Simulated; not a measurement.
# InH2− (singlet): B3LYP, BHLYP over a scan of the distance In1–H3, def2-SVPD

Aim: run InH2− (singlet) with these functionals over a scan of the distance In1–H3, and hold them against the top wave-function level at the same points.

Program: an electronic-structure code, Gaussian basis. Level of theory: def2-SVPD, all electrons in the functionals. These are calculated values, not measurements.

The runs, in order: B3LYP, BHLYP, at 1.478 Å; 1.671 Å; 1.886 Å; 2.119 Å; 2.307 Å; 2.584 Å; 2.994 Å; 3.543 Å; 4.171 Å; 5.083 Å; 6.566 Å.

## 1. The geometry

The geometry derives from a PBE0/def2-TZVPD stationary point (not a proven minimum). One bond is set to the value named and the two fragments are kept rigid. No spin-orbit coupling is included. Elements past krypton take def2 core potentials.

3 atoms, charge -1, spin multiplicity 1.

Atoms are counted from 1 here; the program's logs count them from 0.

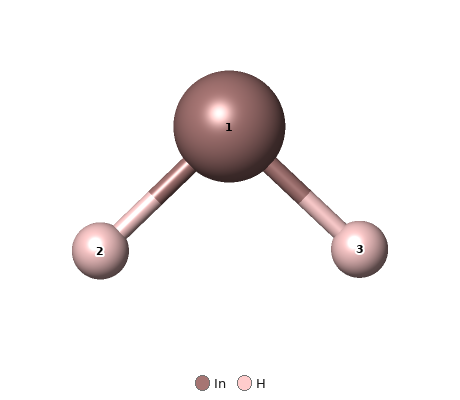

The structure; indium brown, hydrogen pink; atoms are numbered from 1 in the order of the file.

No dispersion term is added. B3LYP takes the VWN-RPA correlation.

The geometry shown and the zero of energy belong to the point 1.886 Å. The yardstick, FCI, and other wave-function levels (R restricted, U unrestricted, valence and pair active spaces) come from earlier runs.

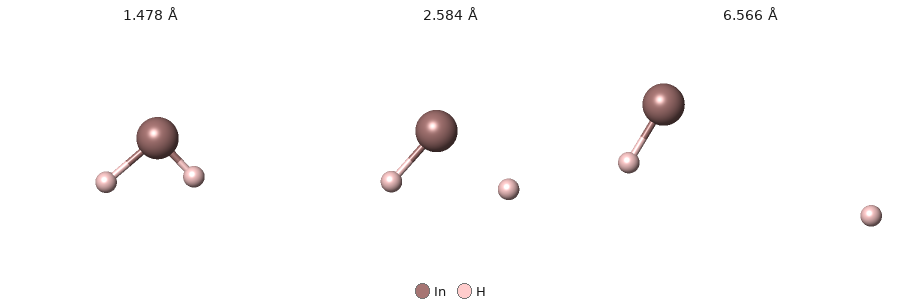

Three points of the scan; sticks are drawn by distance.

## 2. B3LYP, 1.478 Å

in.yaml

```yaml
crystal:
  periodic: [false, false, false]
  atoms:
    - {symbol: In, position_ang: [0.000000, -0.020033, 0.002548]}
    - {symbol: H, position_ang: [0.000000, 1.281887, -1.362248]}
    - {symbol: H, position_ang: [0.000000, 1.000143, 1.071998]}
basis:
  gaussian: {orbitals: def2-SVPD}
total_charge: -1
magnetization: {spin_polarized: true, initial_magnetization: 0}
hamiltonian: {xc: {name: B3LYP}}
```

The run is started by

```
$ dft run in.yaml --threads 1 --pin off --events-out ev --progress --plain --max-ram 4096MiB --backend cpu
```

What it wrote:

```text
Functional definition: B3LYP
  name "B3LYP"
  cite "Stephens, Devlin, Chabalowski & Frisch, J. Phys. Chem. 98, 11623 (1994) doi:10.1021/j100096a001"
  cite "Becke, Phys. Rev. A 38, 3098 (1988) doi:10.1103/PhysRevA.38.3098"
  cite "Lee, Yang & Parr, Phys. Rev. B 37, 785 (1988) doi:10.1103/PhysRevB.37.785"
  cite "Vosko, Wilk & Nusair, Can. J. Phys. 58, 1200 (1980) doi:10.1139/p80-159"
  parameter a0 = 0.2
  parameter ax = 0.72
  parameter ac = 0.81
  exchange = (1 - a0 - ax)*slater_x + ax*b88_x + a0*exact_x
  correlation = (1 - ac)*vwn_rpa_c + ac*lyp_c
584 factors; integrals over basis functions are off by at most 2.6e-4 eV
mean field evaluation 1: about -5206.4376 eV, gradient 1.1e1 eV
mean field evaluation 2: about -5206.6518 eV, gradient 8.3e0 eV
mean field evaluation 4: about -5206.9619 eV, gradient 5.9e-1 eV
mean field evaluation 8: about -5206.9679 eV, gradient 3.0e-2 eV
mean field evaluation 16: about -5206.4211 eV, gradient 2.5e0 eV
mean field -5206.96786159 eV, -191.3525395039 hartree, gradient 3.1e-5 eV, S^2 0.000000; 1 other end points of the search recorded, 0 dependent functions left out
reference -5206.96806332 eV, -191.3525469173 hartree; 12, 12 occupied and 36, 36 virtual orbitals, 584 factors
Total energy: -5206.96806332 eV, -191.3525469173 hartree
```

Wall time 1.2 s (1 thread of AMD EPYC 7R13, shared host).

From the report: ⟨S²⟩ of the determinant 0.000 (pure singlet: 0.00).

## 3. B3LYP, 1.671 Å

in.yaml

```yaml
crystal:
  periodic: [false, false, false]
  atoms:
    - {symbol: In, position_ang: [0.000000, -0.021182, 0.001343]}
    - {symbol: H, position_ang: [0.000000, 1.280738, -1.363453]}
    - {symbol: H, position_ang: [0.000000, 1.132211, 1.210444]}
basis:
  gaussian: {orbitals: def2-SVPD}
total_charge: -1
magnetization: {spin_polarized: true, initial_magnetization: 0}
hamiltonian: {xc: {name: B3LYP}}
```

Launched as before.

What it wrote (excerpt; [...] marks lines left out):

```text
Functional definition: B3LYP
  name "B3LYP"
  cite "Stephens, Devlin, Chabalowski & Frisch, J. Phys. Chem. 98, 11623 (1994) doi:10.1021/j100096a001"
  cite "Becke, Phys. Rev. A 38, 3098 (1988) doi:10.1103/PhysRevA.38.3098"
  cite "Lee, Yang & Parr, Phys. Rev. B 37, 785 (1988) doi:10.1103/PhysRevB.37.785"
  cite "Vosko, Wilk & Nusair, Can. J. Phys. 58, 1200 (1980) doi:10.1139/p80-159"
[...]
584 factors; integrals over basis functions are off by at most 2.7e-4 eV
[...]
mean field -5207.75070399 eV, -191.3813084316 hartree, gradient 2.4e-5 eV, S^2 0.000000; 1 other end points of the search recorded, 0 dependent functions left out
reference -5207.75090501 eV, -191.3813158186 hartree; 12, 12 occupied and 36, 36 virtual orbitals, 584 factors
Total energy: -5207.75090501 eV, -191.3813158186 hartree
```

It took 1.1 s on 1 thread of AMD EPYC 7R13, shared host.

From the report: ⟨S²⟩ of the determinant 0.000 (pure singlet: 0.00).

## 4. B3LYP, 1.886 Å

in.yaml

```yaml
crystal:
  periodic: [false, false, false]
  atoms:
    - {symbol: In, position_ang: [0.000000, -0.022464, 0.000000]}
    - {symbol: H, position_ang: [0.000000, 1.279456, -1.364797]}
    - {symbol: H, position_ang: [0.000000, 1.279454, 1.364798]}
basis:
  gaussian: {orbitals: def2-SVPD}
total_charge: -1
magnetization: {spin_polarized: true, initial_magnetization: 0}
hamiltonian: {xc: {name: B3LYP}}
```

Launched as before.

What it wrote (excerpt; [...] marks lines left out):

```text
Functional definition: B3LYP
  name "B3LYP"
  cite "Stephens, Devlin, Chabalowski & Frisch, J. Phys. Chem. 98, 11623 (1994) doi:10.1021/j100096a001"
  cite "Becke, Phys. Rev. A 38, 3098 (1988) doi:10.1103/PhysRevA.38.3098"
  cite "Lee, Yang & Parr, Phys. Rev. B 37, 785 (1988) doi:10.1103/PhysRevB.37.785"
  cite "Vosko, Wilk & Nusair, Can. J. Phys. 58, 1200 (1980) doi:10.1139/p80-159"
[...]
584 factors; integrals over basis functions are off by at most 2.7e-4 eV
[...]
mean field -5207.97655019 eV, -191.3896081262 hartree, gradient 4.0e-5 eV, S^2 0.000000; 1 other end points of the search recorded, 0 dependent functions left out
reference -5207.97675008 eV, -191.3896154719 hartree; 12, 12 occupied and 36, 36 virtual orbitals, 584 factors
Total energy: -5207.97675008 eV, -191.3896154719 hartree
```

Wall time 1.2 s (1 thread of AMD EPYC 7R13, shared host).

From the report: ⟨S²⟩ of the determinant 0.000 (pure singlet: 0.00).

## 5. B3LYP, 2.119 Å

in.yaml

```yaml
crystal:
  periodic: [false, false, false]
  atoms:
    - {symbol: In, position_ang: [0.000000, -0.023850, -0.001453]}
    - {symbol: H, position_ang: [0.000000, 1.278070, -1.366249]}
    - {symbol: H, position_ang: [0.000000, 1.438771, 1.531811]}
basis:
  gaussian: {orbitals: def2-SVPD}
total_charge: -1
magnetization: {spin_polarized: true, initial_magnetization: 0}
hamiltonian: {xc: {name: B3LYP}}
```

The command is unchanged.

What it wrote (excerpt; [...] marks lines left out):

```text
Functional definition: B3LYP
  name "B3LYP"
  cite "Stephens, Devlin, Chabalowski & Frisch, J. Phys. Chem. 98, 11623 (1994) doi:10.1021/j100096a001"
  cite "Becke, Phys. Rev. A 38, 3098 (1988) doi:10.1103/PhysRevA.38.3098"
  cite "Lee, Yang & Parr, Phys. Rev. B 37, 785 (1988) doi:10.1103/PhysRevB.37.785"
  cite "Vosko, Wilk & Nusair, Can. J. Phys. 58, 1200 (1980) doi:10.1139/p80-159"
[...]
584 factors; integrals over basis functions are off by at most 2.9e-4 eV
[...]
mean field -5207.89001721 eV, -191.3864280979 hartree, gradient 2.0e-5 eV, S^2 0.000000; 1 other end points of the search recorded, 0 dependent functions left out
reference -5207.89021753 eV, -191.3864354593 hartree; 12, 12 occupied and 36, 36 virtual orbitals, 584 factors
Total energy: -5207.89021753 eV, -191.3864354593 hartree
```

Wall time 1.2 s (1 thread of AMD EPYC 7R13, shared host).

From the report: ⟨S²⟩ of the determinant 0.000 (pure singlet: 0.00).

From 1.886 Å: +0.087 eV.

## 6. B3LYP, 2.307 Å

in.yaml

```yaml
crystal:
  periodic: [false, false, false]
  atoms:
    - {symbol: In, position_ang: [0.000000, -0.024970, -0.002627]}
    - {symbol: H, position_ang: [0.000000, 1.276950, -1.367423]}
    - {symbol: H, position_ang: [0.000000, 1.567417, 1.666671]}
basis:
  gaussian: {orbitals: def2-SVPD}
total_charge: -1
magnetization: {spin_polarized: true, initial_magnetization: 0}
hamiltonian: {xc: {name: B3LYP}}
```

Same command.

What it wrote (excerpt; [...] marks lines left out):

```text
Functional definition: B3LYP
  name "B3LYP"
  cite "Stephens, Devlin, Chabalowski & Frisch, J. Phys. Chem. 98, 11623 (1994) doi:10.1021/j100096a001"
  cite "Becke, Phys. Rev. A 38, 3098 (1988) doi:10.1103/PhysRevA.38.3098"
  cite "Lee, Yang & Parr, Phys. Rev. B 37, 785 (1988) doi:10.1103/PhysRevB.37.785"
  cite "Vosko, Wilk & Nusair, Can. J. Phys. 58, 1200 (1980) doi:10.1139/p80-159"
[...]
584 factors; integrals over basis functions are off by at most 3.0e-4 eV
[...]
mean field -5207.72168144 eV, -191.3802418724 hartree, gradient 5.1e-6 eV, S^2 0.000000; 1 other end points of the search recorded, 0 dependent functions left out
reference -5207.72188502 eV, -191.3802493539 hartree; 12, 12 occupied and 36, 36 virtual orbitals, 584 factors
Total energy: -5207.72188502 eV, -191.3802493539 hartree
```

Wall time 1.1 s (1 thread of AMD EPYC 7R13, shared host).

From the report: ⟨S²⟩ of the determinant 0.000 (pure singlet: 0.00).

From 1.886 Å: +0.255 eV.

## 7. B3LYP, 2.584 Å

in.yaml

```yaml
crystal:
  periodic: [false, false, false]
  atoms:
    - {symbol: In, position_ang: [0.000000, -0.026619, -0.004356]}
    - {symbol: H, position_ang: [0.000000, 1.275301, -1.369152]}
    - {symbol: H, position_ang: [0.000000, 1.756964, 1.865373]}
basis:
  gaussian: {orbitals: def2-SVPD}
total_charge: -1
magnetization: {spin_polarized: true, initial_magnetization: 0}
hamiltonian: {xc: {name: B3LYP}}
```

Launched as before.

What it wrote (excerpt; [...] marks lines left out):

```text
Functional definition: B3LYP
  name "B3LYP"
  cite "Stephens, Devlin, Chabalowski & Frisch, J. Phys. Chem. 98, 11623 (1994) doi:10.1021/j100096a001"
  cite "Becke, Phys. Rev. A 38, 3098 (1988) doi:10.1103/PhysRevA.38.3098"
  cite "Lee, Yang & Parr, Phys. Rev. B 37, 785 (1988) doi:10.1103/PhysRevB.37.785"
  cite "Vosko, Wilk & Nusair, Can. J. Phys. 58, 1200 (1980) doi:10.1139/p80-159"
[...]
584 factors; integrals over basis functions are off by at most 2.7e-4 eV
[...]
mean field -5207.43001314 eV, -191.3695232602 hartree, gradient 8.2e-6 eV, S^2 0.000000; 2 other end points of the search recorded, 0 dependent functions left out
reference -5207.43022327 eV, -191.3695309821 hartree; 12, 12 occupied and 36, 36 virtual orbitals, 584 factors
Total energy: -5207.43022327 eV, -191.3695309821 hartree
```

Run time: 1.2 s. Hardware: 1 thread of AMD EPYC 7R13, shared host.

From the report: ⟨S²⟩ of the determinant 0.000 (pure singlet: 0.00).

From 1.886 Å: +0.547 eV.

## 8. B3LYP, 2.994 Å

in.yaml

```yaml
crystal:
  periodic: [false, false, false]
  atoms:
    - {symbol: In, position_ang: [0.000000, -0.029060, -0.006916]}
    - {symbol: H, position_ang: [0.000000, 1.272860, -1.371712]}
    - {symbol: H, position_ang: [0.000000, 2.037521, 2.159481]}
basis:
  gaussian: {orbitals: def2-SVPD}
total_charge: -1
magnetization: {spin_polarized: true, initial_magnetization: 0}
hamiltonian: {xc: {name: B3LYP}}
```

Same command.

What it wrote (excerpt; [...] marks lines left out):

```text
Functional definition: B3LYP
  name "B3LYP"
  cite "Stephens, Devlin, Chabalowski & Frisch, J. Phys. Chem. 98, 11623 (1994) doi:10.1021/j100096a001"
  cite "Becke, Phys. Rev. A 38, 3098 (1988) doi:10.1103/PhysRevA.38.3098"
  cite "Lee, Yang & Parr, Phys. Rev. B 37, 785 (1988) doi:10.1103/PhysRevB.37.785"
  cite "Vosko, Wilk & Nusair, Can. J. Phys. 58, 1200 (1980) doi:10.1139/p80-159"
[...]
584 factors; integrals over basis functions are off by at most 2.7e-4 eV
[...]
mean field -5207.01851862 eV, -191.3544011153 hartree, gradient 2.3e-5 eV, S^2 0.000000; 2 other end points of the search recorded, 0 dependent functions left out
reference -5207.01873910 eV, -191.3544092178 hartree; 12, 12 occupied and 36, 36 virtual orbitals, 584 factors
Total energy: -5207.01873910 eV, -191.3544092178 hartree
```

It took 1.2 s on 1 thread of AMD EPYC 7R13, shared host.

From the report: ⟨S²⟩ of the determinant 0.000 (pure singlet: 0.00).

From 1.886 Å: +0.958 eV.

## 9. B3LYP, 3.543 Å

in.yaml

```yaml
crystal:
  periodic: [false, false, false]
  atoms:
    - {symbol: In, position_ang: [0.000000, -0.032330, -0.010343]}
    - {symbol: H, position_ang: [0.000000, 1.269590, -1.375139]}
    - {symbol: H, position_ang: [0.000000, 2.413195, 2.553299]}
basis:
  gaussian: {orbitals: def2-SVPD}
total_charge: -1
magnetization: {spin_polarized: true, initial_magnetization: 0}
hamiltonian: {xc: {name: B3LYP}}
```

Launched as before.

What it wrote (excerpt; [...] marks lines left out):

```text
Functional definition: B3LYP
  name "B3LYP"
  cite "Stephens, Devlin, Chabalowski & Frisch, J. Phys. Chem. 98, 11623 (1994) doi:10.1021/j100096a001"
  cite "Becke, Phys. Rev. A 38, 3098 (1988) doi:10.1103/PhysRevA.38.3098"
  cite "Lee, Yang & Parr, Phys. Rev. B 37, 785 (1988) doi:10.1103/PhysRevB.37.785"
  cite "Vosko, Wilk & Nusair, Can. J. Phys. 58, 1200 (1980) doi:10.1139/p80-159"
[...]
584 factors; integrals over basis functions are off by at most 2.7e-4 eV
[...]
mean field -5206.58125685 eV, -191.3383320418 hartree, gradient 1.5e-6 eV, S^2 0.000000; 8 other end points of the search recorded, 0 dependent functions left out
reference -5206.58149345 eV, -191.3383407366 hartree; 12, 12 occupied and 36, 36 virtual orbitals, 584 factors
Total energy: -5206.58149345 eV, -191.3383407366 hartree
```

Wall time 3 s (1 thread of AMD EPYC 7R13, shared host).

From the report: ⟨S²⟩ of the determinant 0.000 (pure singlet: 0.00).

From 1.886 Å: +1.395 eV.

## 10. B3LYP, 4.171 Å

in.yaml

```yaml
crystal:
  periodic: [false, false, false]
  atoms:
    - {symbol: In, position_ang: [0.000000, -0.036069, -0.014263]}
    - {symbol: H, position_ang: [0.000000, 1.265851, -1.379059]}
    - {symbol: H, position_ang: [0.000000, 2.842926, 3.003787]}
basis:
  gaussian: {orbitals: def2-SVPD}
total_charge: -1
magnetization: {spin_polarized: true, initial_magnetization: 0}
hamiltonian: {xc: {name: B3LYP}}
```

The command is unchanged.

What it wrote (excerpt; [...] marks lines left out):

```text
Functional definition: B3LYP
  name "B3LYP"
  cite "Stephens, Devlin, Chabalowski & Frisch, J. Phys. Chem. 98, 11623 (1994) doi:10.1021/j100096a001"
  cite "Becke, Phys. Rev. A 38, 3098 (1988) doi:10.1103/PhysRevA.38.3098"
  cite "Lee, Yang & Parr, Phys. Rev. B 37, 785 (1988) doi:10.1103/PhysRevB.37.785"
  cite "Vosko, Wilk & Nusair, Can. J. Phys. 58, 1200 (1980) doi:10.1139/p80-159"
[...]
584 factors; integrals over basis functions are off by at most 2.7e-4 eV
[...]
mean field -5206.26704217 eV, -191.3267848653 hartree, gradient 1.2e-5 eV, S^2 0.260271; 8 other end points of the search recorded, 0 dependent functions left out
reference -5206.26728766 eV, -191.3267938868 hartree; 12, 12 occupied and 36, 36 virtual orbitals, 584 factors
Total energy: -5206.26728766 eV, -191.3267938868 hartree
```

Run time: 3.4 s. Hardware: 1 thread of AMD EPYC 7R13, shared host.

From the report: ⟨S²⟩ of the determinant 0.260 (pure singlet: 0.00).

From 1.886 Å: +1.709 eV.

## 11. B3LYP, 5.083 Å

in.yaml

```yaml
crystal:
  periodic: [false, false, false]
  atoms:
    - {symbol: In, position_ang: [0.000000, -0.041500, -0.019956]}
    - {symbol: H, position_ang: [0.000000, 1.260420, -1.384752]}
    - {symbol: H, position_ang: [0.000000, 3.466996, 3.657998]}
basis:
  gaussian: {orbitals: def2-SVPD}
total_charge: -1
magnetization: {spin_polarized: true, initial_magnetization: 0}
hamiltonian: {xc: {name: B3LYP}}
```

Launched as before.

What it wrote (excerpt; [...] marks lines left out):

```text
Functional definition: B3LYP
  name "B3LYP"
  cite "Stephens, Devlin, Chabalowski & Frisch, J. Phys. Chem. 98, 11623 (1994) doi:10.1021/j100096a001"
  cite "Becke, Phys. Rev. A 38, 3098 (1988) doi:10.1103/PhysRevA.38.3098"
  cite "Lee, Yang & Parr, Phys. Rev. B 37, 785 (1988) doi:10.1103/PhysRevB.37.785"
  cite "Vosko, Wilk & Nusair, Can. J. Phys. 58, 1200 (1980) doi:10.1139/p80-159"
[...]
584 factors; integrals over basis functions are off by at most 2.7e-4 eV
[...]
mean field -5206.05905353 eV, -191.3191414237 hartree, gradient 3.1e-6 eV, S^2 0.433889; 8 other end points of the search recorded, 0 dependent functions left out
reference -5206.05928997 eV, -191.3191501127 hartree; 12, 12 occupied and 36, 36 virtual orbitals, 584 factors
Total energy: -5206.05928997 eV, -191.3191501127 hartree
```

Run time: 4.5 s. Hardware: 1 thread of AMD EPYC 7R13, shared host.

From the report: ⟨S²⟩ of the determinant 0.434 (pure singlet: 0.00).

From 1.886 Å: +1.917 eV.

## 12. B3LYP, 6.566 Å

in.yaml

```yaml
crystal:
  periodic: [false, false, false]
  atoms:
    - {symbol: In, position_ang: [0.000000, -0.050331, -0.029213]}
    - {symbol: H, position_ang: [0.000000, 1.251589, -1.394009]}
    - {symbol: H, position_ang: [0.000000, 4.481792, 4.721809]}
basis:
  gaussian: {orbitals: def2-SVPD}
total_charge: -1
magnetization: {spin_polarized: true, initial_magnetization: 0}
hamiltonian: {xc: {name: B3LYP}}
```

The command is unchanged.

What it wrote (excerpt; [...] marks lines left out):

```text
Functional definition: B3LYP
  name "B3LYP"
  cite "Stephens, Devlin, Chabalowski & Frisch, J. Phys. Chem. 98, 11623 (1994) doi:10.1021/j100096a001"
  cite "Becke, Phys. Rev. A 38, 3098 (1988) doi:10.1103/PhysRevA.38.3098"
  cite "Lee, Yang & Parr, Phys. Rev. B 37, 785 (1988) doi:10.1103/PhysRevB.37.785"
  cite "Vosko, Wilk & Nusair, Can. J. Phys. 58, 1200 (1980) doi:10.1139/p80-159"
[...]
584 factors; integrals over basis functions are off by at most 2.7e-4 eV
[...]
mean field -5205.96581561 eV, -191.3157149934 hartree, gradient 9.8e-7 eV, S^2 0.523024; 15 other end points of the search recorded, 0 dependent functions left out
reference -5205.96605658 eV, -191.3157238488 hartree; 12, 12 occupied and 36, 36 virtual orbitals, 584 factors
Total energy: -5205.96605658 eV, -191.3157238488 hartree
```

Run time: 12 s. Hardware: 1 thread of AMD EPYC 7R13, shared host.

From the report: ⟨S²⟩ of the determinant 0.523 (pure singlet: 0.00). The determinant of B3LYP (⟨S²⟩ 0.52) is far from a pure spin state, so its energy mixes those of several spin states; that is harmless only where they are near-degenerate.

From 1.886 Å: +2.011 eV.

## 13. BHLYP, 1.478 Å

in.yaml

```yaml
crystal:
  periodic: [false, false, false]
  atoms:
    - {symbol: In, position_ang: [0.000000, -0.020033, 0.002548]}
    - {symbol: H, position_ang: [0.000000, 1.281887, -1.362248]}
    - {symbol: H, position_ang: [0.000000, 1.000143, 1.071998]}
basis:
  gaussian: {orbitals: def2-SVPD}
total_charge: -1
magnetization: {spin_polarized: true, initial_magnetization: 0}
hamiltonian: {xc: {name: BHLYP}}
```

Same command.

What it wrote:

```text
Functional definition: BHLYP
  name "BHLYP"
  cite "Becke, J. Chem. Phys. 98, 1372 (1993) doi:10.1063/1.464304"
  cite "Becke, Phys. Rev. A 38, 3098 (1988) doi:10.1103/PhysRevA.38.3098"
  cite "Lee, Yang & Parr, Phys. Rev. B 37, 785 (1988) doi:10.1103/PhysRevB.37.785"
  parameter a = 0.5
  exchange = (1 - a)*b88_x + a*exact_x
  correlation = lyp_c
584 factors; integrals over basis functions are off by at most 2.6e-4 eV
mean field evaluation 1: about -5202.3038 eV, gradient 7.8e0 eV
mean field evaluation 2: about -5202.5401 eV, gradient 4.5e0 eV
mean field evaluation 4: about -5202.6262 eV, gradient 3.0e-1 eV
mean field evaluation 8: about -5202.6363 eV, gradient 1.7e-2 eV
mean field evaluation 16: about -5202.6364 eV, gradient 1.9e-5 eV
mean field -5202.63635780 eV, -191.1933596754 hartree, gradient 1.9e-5 eV, S^2 0.000000; 1 other end points of the search recorded, 0 dependent functions left out
reference -5202.63649478 eV, -191.1933647093 hartree; 12, 12 occupied and 36, 36 virtual orbitals, 584 factors
Total energy: -5202.63649478 eV, -191.1933647093 hartree
```

Run time: 1.4 s. Hardware: 1 thread of AMD EPYC 7R13, shared host.

From the report: ⟨S²⟩ of the determinant 0.000 (pure singlet: 0.00).

## 14. BHLYP, 1.671 Å

in.yaml

```yaml
crystal:
  periodic: [false, false, false]
  atoms:
    - {symbol: In, position_ang: [0.000000, -0.021182, 0.001343]}
    - {symbol: H, position_ang: [0.000000, 1.280738, -1.363453]}
    - {symbol: H, position_ang: [0.000000, 1.132211, 1.210444]}
basis:
  gaussian: {orbitals: def2-SVPD}
total_charge: -1
magnetization: {spin_polarized: true, initial_magnetization: 0}
hamiltonian: {xc: {name: BHLYP}}
```

Launched as before.

What it wrote:

```text
Functional definition: BHLYP
  name "BHLYP"
  cite "Becke, J. Chem. Phys. 98, 1372 (1993) doi:10.1063/1.464304"
  cite "Becke, Phys. Rev. A 38, 3098 (1988) doi:10.1103/PhysRevA.38.3098"
  cite "Lee, Yang & Parr, Phys. Rev. B 37, 785 (1988) doi:10.1103/PhysRevB.37.785"
  parameter a = 0.5
  exchange = (1 - a)*b88_x + a*exact_x
  correlation = lyp_c
584 factors; integrals over basis functions are off by at most 2.7e-4 eV
mean field evaluation 1: about -5203.1070 eV, gradient 7.2e0 eV
mean field evaluation 2: about -5203.3307 eV, gradient 4.1e0 eV
mean field evaluation 4: about -5203.4022 eV, gradient 2.9e-1 eV
mean field evaluation 8: about -5203.4092 eV, gradient 1.4e-2 eV
mean field evaluation 16: about -5203.4092 eV, gradient 2.1e-5 eV
mean field -5203.40924203 eV, -191.2217626471 hartree, gradient 2.1e-5 eV, S^2 0.000000; 1 other end points of the search recorded, 0 dependent functions left out
reference -5203.40937867 eV, -191.2217676687 hartree; 12, 12 occupied and 36, 36 virtual orbitals, 584 factors
Total energy: -5203.40937867 eV, -191.2217676687 hartree
```

It took 1.3 s on 1 thread of AMD EPYC 7R13, shared host.

From the report: ⟨S²⟩ of the determinant 0.000 (pure singlet: 0.00).

[end of part 1 of 2]
